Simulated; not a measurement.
# GaN (P6_3mc): the host for defect calculations

Aim: the runs on the perfect crystal GaN (P6_3mc) that a defect calculation needs first.

Main program and level: unnamed code; plane-wave PAW DFT, r2SCAN; relaxation of the host's cell and atoms; PAW set soft_1, in the first sound run; inputs show where later runs differ.

## 1. Set-up

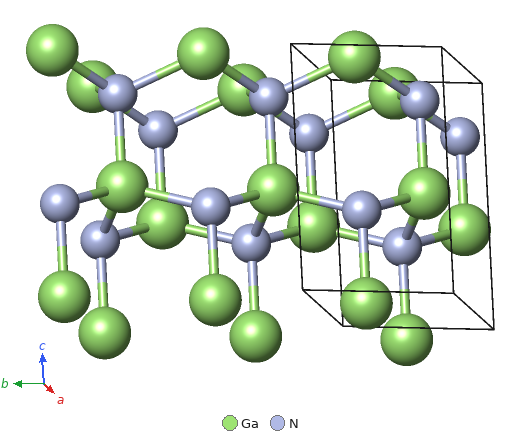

Start, viewed from a free direction; gallium green, nitrogen light blue. 2×3×1 cells are drawn. Some periodic images of atoms are drawn too.

## 2. Host cell relaxation

Lattice and positions are set free, within the symmetry that the program keeps.

The input, cell/input.yaml:

```yaml
crystal:
  lattice:
    - [3.1889304, 0.0, 0.0]
    - [-1.5944652, 2.7616947, 0.0]
    - [0.0, 0.0, 5.1923572]
  atoms:
    - { symbol: Ga, position: [0.66666667, 0.33333333, 0.49908371] }
    - { symbol: Ga, position: [0.33333333, 0.66666667, 0.99908371] }
    - { symbol: "N", position: [0.66666667, 0.33333333, 0.87591629] }
    - { symbol: "N", position: [0.33333333, 0.66666667, 0.37591629] }
basis:
  ecutwfc: 500
  xc_grid: 2
hamiltonian:
  xc: r2scan
  pseudopotentials: { kind: paw, paw: { folder: soft_1 } }
kpoints:
  mp_grid: { grid: [10, 10, 6] }
scf:
  occupations: { method: fixed }
  max_iter: 100
relax:
  f_tol: 0.005
  max_steps: 60
  cell: {}
output:
  forces: true
  stress: true
checkpoint:
  write: "../cell.run"
  compress: false
  write_wavefunctions: false
  write_every: 100000
```

Run with:

```bash
$ dft run input.yaml --threads 4 --pin off --max-ram 15073MiB --backend cpu --events-out ev --progress --plain --runs-dir out
```

Numbers of over 12 decimals in the logs are rounded to 6 here.

The program printed:

```text
[... repeated set-up lines and file paths are left out, and long positions are rounded to six places ...]
Engine: dft, aarch64-unknown-linux-gnu
Pseudopotentials: kind: paw
Pseudopotential: Ga, paw, valence charge 13, recommended cutoff 500 eV (meta_gga), soft_1/Ga.paw
Pseudopotential: N, paw, valence charge 5, recommended cutoff 500 eV (meta_gga), soft_1/N.paw
Functional definition: r2SCAN
  parameter k0 = 0.174
  parameter k1 = 0.065
  parameter a1 = 4.9479
  exchange = r2scan_x(k0 = k0, k1 = k1, a1 = a1)
  correlation = r2scan_c
Crystal: 4 atoms, lattice volume = 45.728 Å³
Basis set: ecut = 500 eV, 1141 PW (Γ), exchange–correlation on 48×48×80 points (8 copies of the dense FFT grid, shifted against one another)
Bands: 22, of which v1, the nominal top of the filled ones, is band 18 counted from 1 (17 counted from 0)
Symmetry: 12 space group operations
Space group: P63mc (ITA 186), of the structure as read, at distance tolerance 3.6e-5 Å
k-points: 56 of 600 (time reversal used)
Non-local potential: Ga, projectors of the file, l = 0: 2, l = 1: 2, l = 2: 3, l = 3: 1
Non-local potential: N, projectors of the file, l = 0: 2, l = 1: 2, l = 2: 1
PAW form: soft (Blöchl's): semilocal exchange-correlation on the pseudo side does not see the compensation charge
PAW frozen core: Ga, regenerated for the run's functional (the file was generated under x = pbe(κ = 0.804, μ = 0.219515), c = pbe(β = 0.066725))
PAW frozen core: N, regenerated for the run's functional (the file was generated under x = pbe(κ = 0.804, μ = 0.219515), c = pbe(β = 0.066725))
PAW one-centre angular grid: Ga, 590 points (default); XC on 160 Gauss nodes
PAW one-centre angular grid: N, 302 points (default); XC on 160 Gauss nodes
Initial density: superposition of atomic densities (chi_scale 0.1, normalization cell, long waves kept (reshape's long-wave potential 0.00 eV rms))
Initial wavefunctions: pseudopotential atomic-orbital guess
Functional: x = r2scan, c = r2scan; τ floored in thin density (d = 2e-4 eV/Å³)
SCF iter   1: F=—  HF=-8353.733610 eV  |F-HF|=—  |Δ(HF+E_count)|=         —  Δρ=1.16e-1  dr2=4.92e0  dr2_τ=5.70e-1  ethr=3.10e-3  ⟨swp⟩=4.0  Hψ=4335  notcnv=0  defer=10
preconditioner: auto → Resta (q_TF=auto, 2.622 Å⁻¹)  ε∞=4.4  [insulator: Δε(μ)=2.869 eV  Ē_g=17.848 eV  n_scr=22 (ndim 8)  ℏωp=32.9 eV  f_vac=0.000  ε∞_Penn≈4.4]
SCF iter   2: F=—  HF=-8352.706619 eV  |F-HF|=—  |Δ(HF+E_count)|=    1.03e0  Δρ=5.17e-2  dr2=6.81e-1  dr2_τ=7.33e-2  ethr=3.10e-3  ⟨swp⟩=2.0  Hψ=2873  notcnv=0  defer=45
SCF iter   3: F=—  HF=-8352.783623 eV  |F-HF|=—  |Δ(HF+E_count)|=   7.70e-2  Δρ=1.79e-2  dr2=1.12e-1  dr2_τ=7.76e-3  ethr=1.89e-3  ⟨swp⟩=2.0  Hψ=1348  notcnv=0  defer=108
SCF iter   4: F=—  HF=-8352.778076 eV  |F-HF|=—  |Δ(HF+E_count)|=   5.55e-3  Δρ=3.46e-3  dr2=3.92e-3  dr2_τ=2.28e-4  ethr=3.12e-4  ⟨swp⟩=2.9  Hψ=2274  notcnv=0  defer=111
SCF iter   5: F=—  HF=-8352.781301 eV  |F-HF|=—  |Δ(HF+E_count)|=   3.22e-3  Δρ=2.31e-3  dr2=1.49e-3  dr2_τ=5.02e-5  ethr=1.09e-5  ⟨swp⟩=2.0  Hψ=2338  notcnv=0  defer=111
SCF iter   6: F=—  HF=-8352.779838 eV  |F-HF|=—  |Δ(HF+E_count)|=   1.46e-3  Δρ=4.01e-4  dr2=8.47e-5  dr2_τ=3.42e-6  ethr=4.14e-6  ⟨swp⟩=2.0  Hψ=2342  notcnv=0  defer=112
SCF iter   7: F=—  HF=-8352.779862 eV  |F-HF|=—  |Δ(HF+E_count)|=   2.37e-5  Δρ=1.45e-4  dr2=1.08e-5  dr2_τ=5.12e-7  ethr=2.35e-7  ⟨swp⟩=2.1  Hψ=2235  notcnv=0  defer=47
SCF iter   8: F=—  HF=-8352.779862 eV  |F-HF|=—  |Δ(HF+E_count)|=   3.40e-7  Δρ=2.40e-5  dr2=2.67e-7  dr2_τ=3.68e-9  ethr=2.99e-8  ⟨swp⟩=2.0  Hψ=1729  notcnv=0  defer=37
SCF iter   9: F=-8352.779862 eV  HF=-8352.779862 eV  |F-HF|=2.71e-10  |Δ(HF+E_count)|=   5.72e-8  Δρ=5.88e-6  dr2=1.28e-8  dr2_τ=2.13e-10  ethr=2.78e-10  ⟨swp⟩=4.0  Hψ=4435  notcnv=0
SCF 1 converged in 9 iterations: F = -8352.779862 eV  dr2 = 1.28e-8
  greatest PAW one-centre occupation: 0.994 electrons in one spin orbital (limit 2), on the Ga atom at site 0 (counted from 0), in its partial waves of l = 2
relax step   1: F+E_penalty+E_count = -8352.77986169 eV  Δ(F+E_penalty+E_count) = +0.000e0 eV  max|allowed force component| = 1.081e-3 eV/Å  Δτ_max = 0.0000 Å  P = -1.004 GPa  Ω = 45.728 Å³  (9 SCF iters, dr2 threshold 1.00e-7 eV, accepted)
[... the SCF cycles and remarks between the steps are left out from here to the last step ...]
relax step   2: F+E_penalty+E_count = -8352.78059367 eV  Δ(F+E_penalty+E_count) = -7.320e-4 eV  max|allowed force component| = 9.540e-4 eV/Å  Δτ_max = 0.0001 Å  P = -0.386 GPa  Ω = 45.582 Å³  energy of the carried Pulay correction = +9.690e-5 eV  (5 SCF iters, dr2 threshold 4.00e-7 eV, accepted)
relax step   3: F+E_penalty+E_count = -8352.78076223 eV  Δ(F+E_penalty+E_count) = -1.686e-4 eV  max|allowed force component| = 4.761e-4 eV/Å  Δτ_max = 0.0001 Å  P = +0.005 GPa  Ω = 45.491 Å³  energy of the carried Pulay correction = +1.573e-4 eV  (4 SCF iters, dr2 threshold 3.76e-7 eV, accepted)
Initial wavefunctions: pseudopotential atomic-orbital guess (no wavefunctions were taken with the density)
iter 1 solved again at ethr=2.23e-8 eV; its pass at ethr=3.10e-3 eV (dr2=8.02e-6 eV) is discarded
SCF iter   1: F=—  HF=-8352.780590 eV  |F-HF|=—  |Δ(HF+E_count)|=         —  Δρ=3.27e-5  dr2=3.11e-7  dr2_τ=5.57e-8  ethr=2.23e-8  ⟨swp⟩=3.0  Hψ=8110  notcnv=0  defer=98
SCF iter   2: F=—  HF=-8352.780591 eV  |F-HF|=—  |Δ(HF+E_count)|=   3.31e-7  Δρ=1.83e-5  dr2=1.13e-7  dr2_τ=5.95e-9  ethr=8.63e-10  ⟨swp⟩=2.9  Hψ=2450  notcnv=0  defer=4
SCF iter   3: F=—  HF=-8352.780591 eV  |F-HF|=—  |Δ(HF+E_count)|=   5.14e-8  Δρ=9.55e-6  dr2=2.40e-8  dr2_τ=7.35e-10  ethr=3.15e-10  ⟨swp⟩=2.0  Hψ=1790  notcnv=0  defer=4
SCF iter   4: F=—  HF=-8352.780591 eV  |F-HF|=—  |Δ(HF+E_count)|=   8.63e-9  Δρ=1.29e-6  dr2=5.21e-10  dr2_τ=8.24e-11  ethr=6.66e-11  ⟨swp⟩=2.0  Hψ=2212  notcnv=0  defer=4
SCF iter   5: F=—  HF=-8352.780591 eV  |F-HF|=—  |Δ(HF+E_count)|=  6.48e-10  Δρ=3.42e-7  dr2=4.57e-11  dr2_τ=4.34e-12  ethr=1.45e-12  ⟨swp⟩=2.6  Hψ=2275  notcnv=0  defer=4
SCF iter   6: F=-8352.780591 eV  HF=-8352.780591 eV  |F-HF|=1.82e-12  |Δ(HF+E_count)|=  3.64e-12  Δρ=7.62e-8  dr2=2.16e-12  dr2_τ=1.77e-13  ethr=1.00e-12  ⟨swp⟩=4.0  Hψ=4275  notcnv=0
SCF 4 converged in 6 iterations: F = -8352.780591 eV  dr2 = 2.16e-12
relax step   4: F+E_penalty+E_count = -8352.78059064 eV  Δ(F+E_penalty+E_count) = +1.716e-4 eV  max|allowed force component| = 5.029e-4 eV/Å  Δτ_max = 0.0000 Å  P = +0.004 GPa  Ω = 45.491 Å³  stress off target by 4.56e-3 GPa  SCF on the basis re-selected at this cell (its energy is not comparable with the rows above)  (6 SCF iters)
basis re-selected at this cell: Δ(F+E_penalty+E_count) = +1.716e-4 eV, ΔP = -0.001 GPa vs the last step (what re-selecting the basis moved, of the pressure what is left beyond the Pulay correction that the steps carried, after the strain that the cell walked [...]
SCF converged after 6 iterations
Free energy (F): -8352.780591 eV
Harris-Foulkes:  -8352.780591 eV  (|F-HF|=1.82e-12)
Internal energy: -8352.780591 eV  (E = F + TS)
E sigma→0 (E₀):  -8352.780591 eV
Fermi energy:    9.470438 eV
--- Per-component energies (eV) ---
  E_band       = -29.933872
  E_kinetic    = 481.168800
  E_local      = -2831.924561  (includes V_loc(G=0)·N_el)
  E_nonlocal   = -105.946486
  E_hartree    = 1798.202325
  E_xc         = -231.725242
  E_vxc        = -280.053635  (∫ρ·V_xc dr)
  E_paw        = -4283.182531  (= ΣΔE_a)
  E_vpaw       = -904.839034  (= ΣTr[D̂ρ^β])
  E_aug_tail   = 0.000047  (compensation charges beyond the density's cutoff)
  E_vtau       = 15.256407  (kinetic-family band-sum trace: ∫τ·v_τ [+ j·A + Jᵃ·Aᵃ] dr)
  E_ewald      = -3178.007683
  E_core_change = -1.365260  (= ΣΔE_core)
  E_smearing   = -0.000000  (= −TS)
  E_closure    = 0.000000  (closes the sum)
  Σ components = -8352.780591   (vs F -8352.780591, Δ=0.00e0)
--- Forces (eV/Å), atoms counted from 1 ---
  atom   1  Ga     0.00000000     0.00000000     0.00068653
  atom   2  Ga     0.00000000    -0.00000000     0.00068653
  atom   3  N      0.00000000    -0.00000000    -0.00031920
  atom   4  N      0.00000000     0.00000000    -0.00031920
  max |Σ_I F_I| component: 7.35e-4 eV/Å
--- Stress (GPa, compression-positive) ---
        0.004557       0.000000      -0.000000
        0.000000       0.004557       0.000000
       -0.000000       0.000000       0.001910
  P = ⅓ Tr σ = 0.0037 GPa (0.037 kbar)
--- Relaxed structure (3 steps of the walk, 3 accepted, 1 SCFs on fresh bases) ---
  F+E_penalty+E_count = -8352.78059064 eV   max|allowed force component| = 5.029e-4 eV/Å   (the final SCF, on the basis selected at the relaxed cell)
  cell:  # Å, volume = 45.4914 Å³
    - [3.183273, 0, 0]
    - [-1.591636, 2.756795, -1.745712728463539e-19]
    - [0, -3.2821745262269074e-19, 5.183832]
  atoms:
    - { symbol: Ga, position: [0.666667, 0.333333, 0.499106] }
    - { symbol: Ga, position: [0.333333, 0.666667, 0.999106] }
    - { symbol: N, position: [0.666667, 0.333333, 0.875894] }
    - { symbol: N, position: [0.333333, 0.666667, 0.375894] }
```

Run time: 11 s. Hardware: 4 threads of Arm Neoverse V1, shared host; peak memory 0.42 GiB; 40 s of CPU time.

Relaxation path:

```tsv
step	energy less that of the first step (eV)	largest force component (eV/Å)	pressure (GPa)	volume (Å³)
1	0.0000	0.0011	-1.00	45.73
2	-0.0007	0.0010	-0.39	45.58
3	-0.0009	0.0005	0.00	45.49
4*	-0.0007	0.0005	0.00	45.49
```

Relaxation steps marked * repeat the geometry before them on a plane-wave basis chosen anew for their cell, so energy and pressure can jump there.

Forces are held to the 12 operations that the run works with; a distortion that breaks them can't arise in this run.

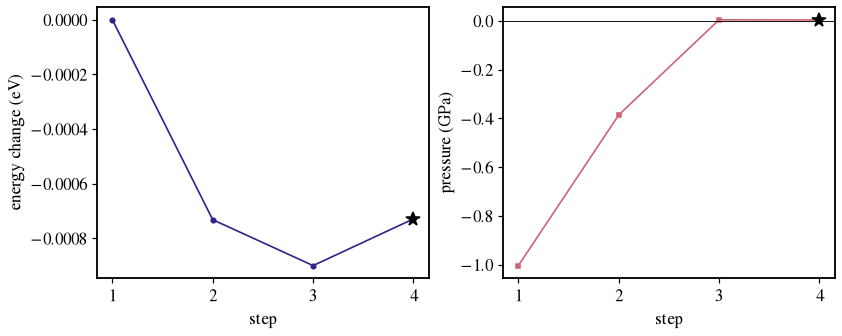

Energy and pressure along the relaxation. Stars mark steps on a basis chosen anew.

```tsv
conventional cell, symmetrised	before	after	change
a (Å)	3.189	3.183	-0.2 %
b (Å)	3.189	3.183	-0.2 %
c (Å)	5.192	5.184	-0.2 %
volume (Å³/atom)	11.43	11.37	-0.5 %
```

Final coordinates:

```xyz
4
Lattice="3.1833 0.0000 0.0000 -1.5916 2.7568 0.0000 0.0000 0.0000 5.1838" Properties=species:S:1:pos:R:3 pbc="T T T"
Ga    1.5916    0.9189    2.5873
Ga    0.0000    1.8379    5.1792
N     1.5916    0.9189    4.5405
N     0.0000    1.8379    1.9486
```

This step gave:

| Property | Result |
| --- | --- |
| pressure | 0.003674 GPa |

## 3. Dielectric tensors of the host

The response to a uniform electric field gives the electronic dielectric tensor.

This step: plane-wave PAW DFPT, PBEsol; dielectric tensors, Born charges and zone-centre modes of the host; PAW set soft_1.

The input, eps/input.yaml:

```yaml
crystal:
  lattice:
    - [3.1832725448, 0.0, 0.0]
    - [-1.5916362724, 2.7567948909, 0.0]
    - [0.0, 0.0, 5.1838316146]
  atoms:
    - { symbol: Ga, position: [0.6666666667, 0.3333333333, 0.4991062361] }
    - { symbol: Ga, position: [0.3333333333, 0.6666666667, 0.9991062361] }
    - { symbol: "N", position: [0.6666666667, 0.3333333333, 0.8758937639] }
    - { symbol: "N", position: [0.3333333333, 0.6666666667, 0.3758937639] }
basis:
  ecutwfc: 420
hamiltonian:
  xc: pbesol
  pseudopotentials: { kind: paw, paw: { folder: soft_1 }, xc_functional: pbe }
kpoints:
  mp_grid: { grid: [9, 9, 5] }
scf:
  occupations: { method: fixed }
  max_iter: 100
phonons:
  method: dfpt
  dielectric: true
  rigid_motions: translations
```

The program printed:

```text
[...]
Crystal: 4 atoms, lattice volume = 45.491 Å³
Basis set: ecut = 420 eV, 893 PW (Γ), exchange–correlation on 48×48×72 points (8 copies of the dense FFT grid, shifted against one another)
Bands: 22, of which v1, the nominal top of the filled ones, is band 18 counted from 1 (17 counted from 0)
Symmetry: 12 space group operations
k-points: 115 of 405 (irreducible under 2 space group operations, time reversal used)
[...]
SCF iter   1: F=—  HF=-8246.860318 eV  |F-HF|=—  |Δ(HF+E_count)|=         —  Δρ=1.04e-1  dr2=4.20e0  ethr=3.10e-3  ⟨swp⟩=4.0  Hψ=8916  notcnv=0  defer=14
[...]
SCF iter  10: F=-8245.700331 eV  HF=-8245.700331 eV  |F-HF|=1.09e-11  |Δ(HF+E_count)|=  6.84e-10  Δρ=3.20e-7  dr2=3.54e-11  ethr=1.00e-12  ⟨swp⟩=5.0  Hψ=15177  notcnv=0
SCF 1 converged in 10 iterations: F = -8245.700331 eV  dr2 = 3.54e-11
[...]
NSCF: frozen V_eff on 6 k-points
DFPT response loops at Γ: preconditioner auto → Resta (q_TF=auto, 2.624 Å⁻¹)  ε∞=5.7 (no band partly filled); β = 1.00, the filter's whole step (`scf.mixing.beta` (0.50) is not read by the response loops at its default; [...]
── the response to a field inside a basis, on 12×12×8 k-points: an SCF that follows is theirs, and a resumed run solves both again ──
Bands: 19, of which v1, the nominal top of the filled ones, is band 18 counted from 1 (17 counted from 0)
k-points: 168 of 1152 (irreducible under 4 space group operations, time reversal used)
[...]
Eigensolver: Dense (168 Hₖ)
SCF iter   1: F=—  HF=-8245.697695 eV  |F-HF|=—  |Δ(HF+E_count)|=         —  Δρ=3.48e-4  dr2=1.64e-5  ethr=1.00e-1
[...]
SCF iter   4: F=-8245.697694 eV  HF=-8245.697694 eV  |F-HF|=9.50e-8  |Δ(HF+E_count)|=   1.84e-6  Δρ=1.08e-5  dr2=2.57e-8  ethr=7.70e-10
SCF 1 converged in 4 iterations: F = -8245.697694 eV  dr2 = 2.57e-8
[...]
WARN: field response: ε∞ stands inside a basis, on 12×12×8 points; [...]
SCF converged after 10 iterations
Free energy (F): -8245.700331 eV
[...]
Internal energy: -8245.700331 eV  (E = F + TS)
E sigma→0 (E₀):  -8245.700331 eV
Fermi energy:    9.608009 eV
[...]
--- Band table (eV; the first three rows and the last of 115) ---
[...]
[... further k-points left out ...]
--- Phonons (Γ-DFPT): 4 representative perturbations + reference, on 115 of 405 k-points (Σ response iterations 13) ---
  k mesh reduced under 2 symmetry operations, with k and −k counted as one. Each operation leaves every solved perturbation unchanged. A smaller set is not considered because the run solves the response to a homogeneous field
  ASR residual: 1.867e-4 → 0.000e0 eV/Å²; symmetrization residual: 6.607e-6 eV/Å²
  ASR residual per site (eV/Å²): 1.22e-4 1.22e-4 1.87e-4 1.87e-4
  Γ frequencies (cm⁻¹): 0.00 0.00 0.00 136.49 136.49 326.87 520.93 544.14 544.14 552.78 552.78 677.09
  ε∞ (high-frequency dielectric tensor):
        5.833685    -0.000000     0.000000
       -0.000000     5.833685    -0.000000
        0.000000    -0.000000     6.016054
  ε⁰ (static dielectric tensor: ions relaxed, cell fixed):
       10.099333     0.000000     0.000000
        0.000000    10.099333     0.000000
        0.000000     0.000000    11.187372
  ε⁰ − ε∞ (ionic part):
        4.265648     0.000000     0.000000
        0.000000     4.265648     0.000000
        0.000000     0.000000     5.171318
  softest optical mode at Γ: 136.49 cm⁻¹; the repairs (sum rule, projections) moved no ω² at Γ by more than (2.27 cm⁻¹)²
  Born effective charges Z* (e; rows j = field, columns β = displacement):
    site 0:
         2.60953    0.00000    0.00000
        -0.00000    2.60953   -0.00000
         0.00000    0.00000    2.75065
    site 1:
         2.60953    0.00000    0.00000
         0.00000    2.60953   -0.00000
         0.00000   -0.00000    2.75065
    site 2:
        -2.60953    0.00000   -0.00000
         0.00000   -2.60953   -0.00000
        -0.00000    0.00000   -2.75065
    site 3:
        -2.60953   -0.00000   -0.00000
        -0.00000   -2.60953    0.00000
        -0.00000   -0.00000   -2.75065
  Z* charge neutrality: 2.340e-3 e pre-enforcement
  solved inside a basis spanned on kpoints, on 12×12×8 k-points, its susceptibility summed on 18×18×10: ε∞ is read to err by 1.7e-2, Z* by 1.5e-2 e (field_mesh: kpoints solves on kpoints); Z* is corrected for what the basis lacks
  optical modes at Γ without the LO–TO term, one row a degenerate level:
      ω (cm⁻¹)  modes    IR ((D/Å)²/amu)
        136.49      2             0.0000
        326.87      1             0.0000
        520.93      1            29.9312
        544.14      2            53.8776
        552.78      2             0.0000
        677.09      1             0.0000
  optical modes at Γ + LO–TO along q̂ = [1.0000, 0.0000, 0.0000]:
      ω (cm⁻¹)  modes    IR ((D/Å)²/amu)
        136.49      2             0.0000
        326.87      1             0.0000
        520.93      1            29.9312
        544.14      1            26.9388
        552.78      2             0.0000
        677.09      1             0.0000
        715.96      1            26.9388
  optical modes at Γ + LO–TO along q̂ = [0.0000, 1.0000, 0.0000]:
      ω (cm⁻¹)  modes    IR ((D/Å)²/amu)
        136.49      2             0.0000
        326.87      1             0.0000
        520.93      1            29.9312
        544.14      1            26.9388
        552.78      2             0.0000
        677.09      1             0.0000
        715.96      1            26.9388
  optical modes at Γ + LO–TO along q̂ = [0.0000, 0.0000, 1.0000]:
      ω (cm⁻¹)  modes    IR ((D/Å)²/amu)
        136.49      2             0.0000
        326.87      1             0.0000
        544.14      2            53.8776
        552.78      2             0.0000
        677.09      1             0.0000
        710.37      1            29.9312
```

Wall time 56 s (4 threads); peak memory 1.1 GiB.

In the SCF lines HF is the Harris–Foulkes energy and dr2 the Hartree energy of the density residual, in eV; the loop may stop once dr2 is under the threshold and the program's other checks hold. Hψ counts applications of the Hamiltonian.

Electronic dielectric tensor:

```
5.83 0.00 0.00
0.00 5.83 0.00
0.00 0.00 6.02
```

Static dielectric tensor:

```
10.10  0.00  0.00
 0.00 10.10  0.00
 0.00  0.00 11.19
```

The principal values of the electronic dielectric tensor are 5.83, 5.83 and 6.02. The principal values of the static dielectric tensor are 10.10, 10.10 and 11.19.

## 4. Primitive cell on a dense mesh

A dense mesh gives the host's converged energy, against which the supercell's sampling is tested.

This step: plane-wave PAW DFT, r2SCAN; single point of the host's primitive cell on a dense mesh; PAW set soft_1.

The input, dense/input.yaml:

```yaml
crystal:
  lattice:
    - [3.1832725448, 0.0, 0.0]
    - [-1.5916362724, 2.7567948909, 0.0]
    - [0.0, 0.0, 5.1838316146]
  atoms:
    - { symbol: Ga, position: [0.6666666667, 0.3333333333, 0.4991062361] }
    - { symbol: Ga, position: [0.3333333333, 0.6666666667, 0.9991062361] }
    - { symbol: "N", position: [0.6666666667, 0.3333333333, 0.8758937639] }
    - { symbol: "N", position: [0.3333333333, 0.6666666667, 0.3758937639] }
basis:
  ecutwfc: 500
  xc_grid: 2
hamiltonian:
  xc: r2scan
  pseudopotentials: { kind: paw, paw: { folder: soft_1 } }
kpoints:
  mp_grid: { grid: [10, 10, 6] }
scf:
  occupations: { method: fermi_dirac, width: 0.01 }
  max_iter: 80
```

The program printed:

```text
[...]
Crystal: 4 atoms, lattice volume = 45.491 Å³
Basis set: ecut = 500 eV, 1129 PW (Γ), exchange–correlation on 48×48×80 points (8 copies of the dense FFT grid, shifted against one another)
Bands: 22, of which v1, the nominal top of the filled ones, is band 18 counted from 1 (17 counted from 0)
Symmetry: 12 space group operations
[...]
k-points: 56 of 600 (time reversal used)
[...]
SCF iter   1: F=—  HF=-8353.742661 eV  |F-HF|=—  |Δ(HF+E_count)|=         —  Δρ=1.16e-1  dr2=4.96e0  dr2_τ=5.78e-1  ethr=3.10e-3  ⟨swp⟩=4.6  Hψ=4920  notcnv=0
[...]
SCF iter   9: F=-8352.780591 eV  HF=-8352.780591 eV  |F-HF|=9.28e-11  |Δ(HF+E_count)|=   6.25e-8  Δρ=5.70e-6  dr2=1.25e-8  dr2_τ=2.18e-10  ethr=2.78e-10  ⟨swp⟩=2.4  Hψ=2524  notcnv=0
SCF 1 converged in 9 iterations: F = -8352.780591 eV  dr2 = 1.25e-8
[...]
SCF converged after 9 iterations
Free energy (F): -8352.780591 eV
[...]
Internal energy: -8352.780591 eV  (E = F + TS)
E sigma→0 (E₀):  -8352.780591 eV
Fermi energy:    10.649776 eV
[...]
```

The job ended after 3.1 s (4 threads; peak memory 0.39 GiB; 12 s of CPU time).

[end of part 1 of 3]

[Logs are printed without paths, hosts, clocks, repeated set-up lines and the standing remarks that a program may print on its own settings, such as how far it seeks lower states.]

[Hosts, paths, dates, database ids (printed as entryN), source tags and the programs' standing remarks are cut or masked in the printed files.]

[Runs of the host that timed out are not shown.]

[For some hosts the program warned that the k-mesh of the response run may be too coarse for force constants and the static dielectric constant; such warnings are not always shown.]
